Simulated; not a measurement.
# CaSe (Fm-3m): heat capacity C_V against temperature, fitted and tested on a withheld row

The database entry behind the starting cell differs from later determinations by our own check (0.1 to 0.3 % short, probably kX units), so it need not match the best structure at ambient conditions.

System: CaSe (Fm-3m), 1 Ca and 1 Se in the cell. Cell as run: a = 4.213, b = 4.213, c = 4.213 Å, angles 60.0, 60.0, 60.0°, 2 atoms. From the study “CaSe (Fm-3m): from the cell to its phonons”.

Method: DFT PBE, scalar-relativistic, plane waves, PAW. Settings shared by all rows: cutoff 420 eV, 8×8×8 k-mesh, 4×4×4 q-mesh, fixed occupations. Without the field, the optical modes at Γ form one degenerate level at 169 cm⁻¹. With the macroscopic field of the longitudinal modes the top of the zone-centre spectrum lies at 253 cm⁻¹, against 169 cm⁻¹ without it. These are harmonic frequencies at zero temperature: anharmonic shifts, linewidths and thermal expansion are left out.

Harmonic thermodynamic functions per atom, from the density of states. Interpolated from a 4×4×4 q mesh.

The table, with one value held back:

| temperature (K) | heat capacity C_V (J/mol-atom/K) |
| --- | --- |
| 0 | 0.00 |
| 50 | 8.19 |
| 100 | 17.55 |
| 200 | 22.68 |
| 300 | ? |
| 400 | 24.34 |
| 500 | 24.56 |
| 600 | 24.67 |
| 700 | 24.74 |
| 800 | 24.79 |
| 900 | 24.82 |
| 1000 | 24.84 |

Q: Choose a law, fit it, and give the withheld heat capacity C_V (temperature = 300 K).

**Law.** At high temperature the harmonic heat capacity approaches 3R as C_V = 3R (1 − Θ²/20T² + b/T⁴), a parabola in 1/T², with Θ the second-moment Debye temperature. Only rows above 0.85 × 3R are used. In symbols, C_V = c0 + c1 w + c2 w², w = 10⁴/T², with heat capacity C_V in J/mol-atom/K.

**Fit.** Least squares on 8 rows gives c0 = 24.9389, c1 = -9.7084 and c2 = 2.6904.

| temperature (K) | w | computed | fit | computed − fit |
| --- | --- | --- | --- | --- |
| 200 | 0.25 | 22.68 | 22.680 | 0.000 |
| 400 | 0.0625 | 24.34 | 24.343 | -0.003 |
| 500 | 0.04 | 24.56 | 24.555 | 0.005 |
| 600 | 0.027778 | 24.67 | 24.671 | -0.001 |
| 700 | 0.020408 | 24.74 | 24.742 | -0.002 |
| 800 | 0.015625 | 24.79 | 24.788 | 0.002 |
| 900 | 0.012346 | 24.82 | 24.819 | 0.001 |
| 1000 | 0.01 | 24.84 | 24.842 | -0.002 |

The intercept, 24.94, stands against 3R = 24.94 J/(mol K). From the linear term, Θ = √(−20 × 10⁴ c1 / c0) = 279 K.

**Prediction.** At temperature = 300 K, w = 0.11111, so the law predicts 23.893 J/mol-atom/K. The computed value is 23.89 J/mol-atom/K, within one unit of its last digit of the prediction. The row lies between fitted rows, so this is an interpolation. The miss is of the size of the rounding of the printed values.

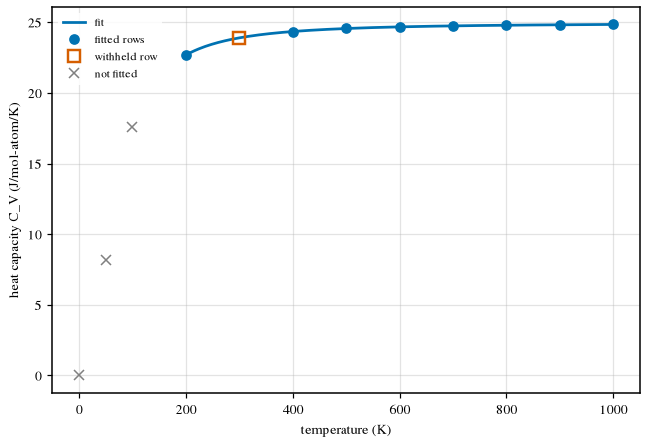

The rows, the fitted law and the withheld row.

Measured cost: 1.8 min on 4 threads of Arm Neoverse V1, shared host (DFPT phonons, PBE, CaSe, 2 atoms, k-mesh 8×8×8, cutoff 420 eV, q-mesh 4×4×4).

[Hosts, paths, dates, database ids (printed as entryN), source tags and the programs' standing remarks are cut or masked in the printed files.]
